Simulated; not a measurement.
# Ga₂Pt: vibrational heat capacity

Ga₂Pt, cubic, space group Fm3̄m (No. 225); a = 5.919 Å. The phonons behind the curve were computed with PBEsol from force constants that density-functional perturbation theory gave on 4 × 4 × 4 wavevectors (a plane-wave cutoff of 420 eV and 12 × 12 × 12 k-points), at the computed lattice constants.

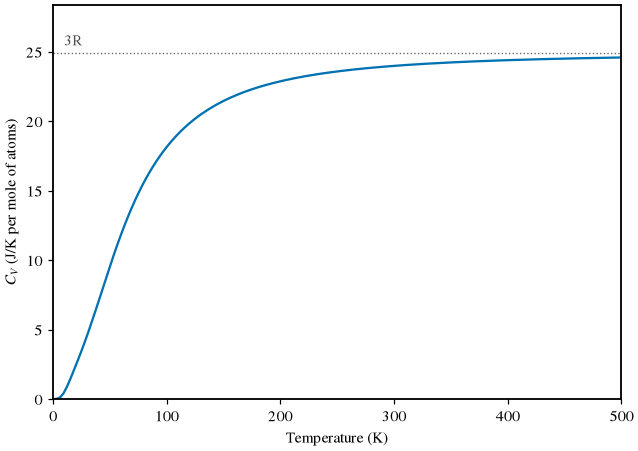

At 300 K the heat capacity is 24.0 J/K per mole of atoms, 96 % of the classical 3R = 24.9. Half of 3R is reached at 63 K and 90 % at 181 K. The highest phonon frequency is 203 cm⁻¹, which corresponds to 292 K: far below that temperature the stiffest modes are hardly excited. All of this is harmonic, at constant volume.

The run (DFPT phonons, PBEsol, Ga2Pt, 3 atoms, k-mesh 12×12×12, cutoff 420 eV, q-mesh 4×4×4) took 4.7 min on 4 threads of Intel Xeon 6975P-C (Granite Rapids), shared host.
